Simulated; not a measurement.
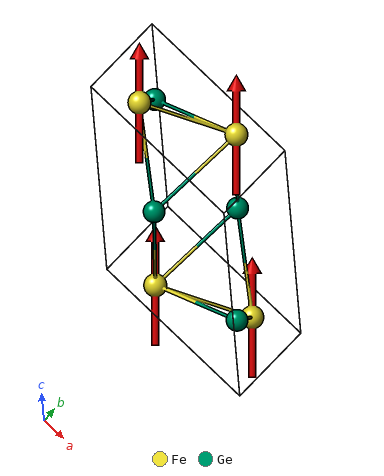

We look at a ball-and-stick model of the crystal slightly off an axis. The simulation cell is outlined; an atom on or near a face, edge or corner is repeated at each equivalent position. Arrows are the site magnetic moments above 0.25 μB; longer means larger, and red and blue are up and down (without spin-orbit coupling the axis itself is arbitrary).

This is the state reached for FeGe2. Results below were computed with an electronic-structure code, DFT PBE, scalar-relativistic, plane waves, PAW; the settings were a 420 eV plane-wave basis, 10×10×10 k-points, Gaussian smearing of 0.1 eV, collinear spins.

Question: What do the arrows say about the order?

Answer: Ferromagnetic (within this cell). Site moments: 2 Fe +1.2 μB. The net spin moment of the whole cell is 2.1 μB.

Starting structure: a structure listed in the Materials Project. It was relaxed at fixed volume with DFT PBE, scalar-relativistic, plane waves, PAW.

At this level of theory the run's own cell isn't at rest (compressed, at 9 GPa), so its distances can differ from those at equilibrium, the more so the softer the solid, and its magnetic state may change on relaxation.

The PBE fixed-volume relaxation behind this (6 atoms in its input) took 4 min on one thread of Arm Neoverse V2, with a peak memory of 0.87 GiB. Launch command: `dft run input.yaml --threads 1 --pin off --max-ram 2560MiB --backend cpu --events-out ev --progress --plain --runs-dir out`. The host was shared, and the program was a development build.
